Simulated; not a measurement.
## From J_ij to an ordering temperature, by hand: BaCo2As2

The couplings of BaCo2As2 come from one DFT run. What ordering temperature do they give in mean field, and can the program's values be reproduced by hand?

Calculated with an electronic-structure code; PBEsol; plane-wave spin-polarised DFT, collinear, PAW, exchange couplings from one run's states; PAW set soft_1.

In doubt: couplings from runs with rigid moments are approximate, which bears on exchange couplings and what follows from them.

**1. The structure**

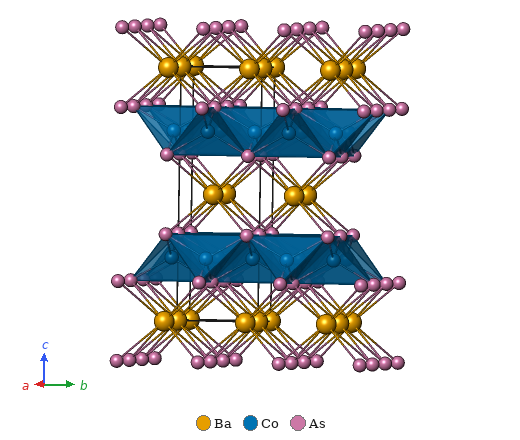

The starting structure, seen slightly off an axis (barium orange, cobalt blue, arsenic pink). 2×2×1 cells are drawn. This picture shows the conventional cell, with its axes. Some periodic images of atoms are drawn too.

**2. What the run gave**

input.yaml reads:

```yaml
crystal:
  lattice:
    - [-2.0009678431, 2.0009678431, 6.1956056272]
    - [2.0009678431, -2.0009678431, 6.1956056272]
    - [2.0009678431, 2.0009678431, -6.1956056272]
  atoms:
    - { symbol: Ba, position: [0.0, 0.0, 0.0] }
    - { symbol: Co, position: [0.75, 0.25, 0.5], spin: 0.5 }
    - { symbol: Co, position: [0.25, 0.75, 0.5], spin: 0.5 }
    - { symbol: As, position: [0.65708188, 0.65708188, 0.0] }
    - { symbol: As, position: [0.34291812, 0.34291812, 0.0] }
magnetization:
  spin_polarized: true
kpoints:
  mp_grid: { grid: [14, 14, 14] }
  band_path:
    path:
      - [0.0, 0.0, 0.0]
      - [0.0, 0.0, 0.5]
      - [0.25, 0.25, 0.25]
      - [0.0, 0.5, 0.0]
      - [0.0, 0.0, 0.0]
      - [0.5, 0.5, -0.5]
      - [0.2760767039, 0.7239232961, -0.2760767039]
    npoints: 11
hamiltonian:
  xc: pbesol
  pseudopotentials: { kind: paw, paw: { folder: soft_1 }, xc_functional: pbe }
scf:
  occupations: { method: fermi_dirac, width: 0.1 }
  lower_state_search: "off"
output:
  write_bands: true
  eigenstates:
    nscf_kmesh: { grid: [14, 14, 14] }
    top_band: c74
    exchange_couplings: { magnetic: [{ species: Co }] }
checkpoint:
  read: ground.run
```

Command:

```bash
$ dft run input.yaml --threads 4 --pin off --max-ram 8192MiB --backend cpu --events-out ev --progress --plain --runs-dir out
```

Numbers of over 12 decimals in the logs are rounded to 6 here.

The program printed:

```text
[...]
k-point 0 ↑: bands = [... 33 lower, 11.2303, 11.5310, 11.5310, 11.6030, 12.6449, 14.5516, 14.5516, 15.1695, ... 4 higher]
  k-point 1 ↑: bands = [... 33 lower, 11.1834, 11.3252, 11.4613, 11.7824, 12.6791, 13.9843, 14.6385, 14.9779, ... 4 higher]
  k-point 2 ↑: bands = [... 33 lower, 11.1353, 11.1379, 11.2835, 11.9046, 12.7267, 13.3490, 14.6228, 14.9096, ... 4 higher]
  k-point 243 ↓: bands = [... 33 lower, 11.8703, 11.9954, 11.9954, 12.3726, 12.4506, 13.2767, 14.5310, 14.5310, ... 4 higher]
[key lines of the parts left out:]
SCF converged after 3 iterations
Magnetization: 0.9653 μB (37.4826 up, 36.5174 down)
Free energy (F): -25678.099244 eV
Fermi energy:    12.377730 eV
```

It took 3.7 min on 4 threads of Arm Neoverse V2, shared host; peak memory 2.9 GiB; 15 min of CPU time.

No rotation is typed; constrained moments failed or did not fit here, and the run fell back to rigid ones.

This run about the ferromagnetic state, at rigid moments, gave the couplings below. The convention is E = −Σ J_ij e_i·e_j over ordered pairs of unit vectors, so every pair counts twice and J > 0 favours parallel moments. The Co atoms that carry the moments see the same couplings, so one of them stands for all; s is +1 for neighbours whose moment is parallel in this state and −1 for opposed ones.

```
distance (Å)  neighbours z   s   J (meV)
        2.83             4  +1       3.1
        4.00             4  +1    -0.291
        5.66             4  +1      1.22
        6.20             2  +1    -0.062
        6.33             8  +1    0.0147
        6.81             8  +1    0.0281
        7.38             4  +1  -0.00907
        7.38             4  +1    0.0135
        8.00             4  +1    0.0503
```

Shells beyond 8.00 Å are left out: from this cut on the running sum stays, over the next shells, within 2.5 % of the sum out to 11.7 Å, so closeness to the program's value is partly built in; the exercise shows the formula.

**3. The molecular field**

Replace the neighbours of one spin by their thermal mean, ⟨e_j⟩ = s_j m ẑ. Since each pair enters the energy twice, the spin feels E = −h e_z with h = 2 J₀ m and J₀ = Σ z s J. A classical unit vector in this field has m = L(h/k_BT), and the Langevin function starts as L(x) ≈ x/3. A solution with m ≠ 0 first appears where 2 J₀/(3 k_BT) = 1.

| distance (Å) | z × s × J | term (meV) | running J₀ (meV) | 2 J₀/3k_B (K) |
| --- | --- | --- | --- | --- |
| 2.83 | 4 × (+1) × (3.1) | 12.4 | 12.4 | 95.9 |
| 4.00 | 4 × (+1) × (-0.291) | -1.16 | 11.2 | 86.9 |
| 5.66 | 4 × (+1) × (1.22) | 4.88 | 16.1 | 125 |
| 6.20 | 2 × (+1) × (-0.062) | -0.124 | 16.0 | 124 |
| 6.33 | 8 × (+1) × (0.0147) | 0.118 | 16.1 | 125 |
| 6.81 | 8 × (+1) × (0.0281) | 0.225 | 16.3 | 126 |
| 7.38 | 4 × (+1) × (-0.00907) | -0.0363 | 16.3 | 126 |
| 7.38 | 4 × (+1) × (0.0135) | 0.054 | 16.4 | 127 |
| 8.00 | 4 × (+1) × (0.0503) | 0.201 | 16.6 | 128 |

With k_B = 0.08617 meV/K: T = 2 × 16.55 / (3 × 0.08617) = 128 K. The program, summing all shells, gives 131 K.

**4. A check against total energies**

The energy of a collinear order is −Σ z s J a spin, with the signs s of that order. Summed by program over every pair out to 11.7 Å, against the free energies of self-consistent runs at a smearing of 0.1 eV (meV a magnetic atom, above «ferro ++»; q in fractions of the reciprocal vectors of the smallest cell):

| typed order | from the couplings | self-consistent | largest moment (μB) |
| --- | --- | --- | --- |
| antiferro q=(0,0,1/2) +−−+ | 10.5 | 8.40 | 0.32 |

**5. What came out**

```
J₀ from the table                     : 16.6 meV
mean-field temperature by hand        : 128 K
mean-field temperature of the program : 131 K
```

**Reading.** The table gives J₀ = 16.6 meV and a mean-field temperature of 128 K, 2.2 % from the program's value. Summed by distance, the neighbours at 2.83 Å support the order most, with 12.4 meV. The negative terms, 3 of 9, work against the order and lower J₀ by 1.32 meV together. The couplings miss the energies of the other orders by up to 25 %; leaving out the last 1 Å of pairs moves the sums by up to 0.0266 meV. Mean field leaves out fluctuations and overshoots; the program gave no Tyablikov temperature for this state.

**Limits.** In sibling runs with other settings (strain; 6 of 6 at rigid moments) the mean-field temperature, where this order stays the lowest by its couplings, runs from 90.6 to 133 K. This exercise is set only for crystals whose listed pairs give the program's mean-field value within 4 %, so that agreement is no test of the method. Temperatures are for classical spins of fixed length. Couplings at rigid moments can miss size and sign. Moments collapsed or turned in other starts, so a Heisenberg model is a rough guide here. The cell is a computed entry of a database, at its computed volume; whether it is the phase that this substance takes at low temperature was not checked, so the results belong to this structure alone. Left out of this account: 1 Monte Carlo run that failed a check (kept pairs that miss the full mean field or do not join the spins in all directions, a cold end out of equilibrium, or a doubtful anisotropy). The program's own search for lower states was off in the run that this rests on.

[Logs and program files are shortened in this print: banners, set-up blocks, solver, clock and traceback lines can be left out without a mark of their own.]

[Logs are printed without paths, hosts, clocks, repeated set-up lines and the standing remarks that a program may print on its own settings, such as how far it seeks lower states.]

[Hosts, paths, dates, database ids (printed as entryN), source tags and the programs' standing remarks are cut or masked in the printed files.]

[Where a cell is said to come from a database of computed structures, the database is the Materials Project.]
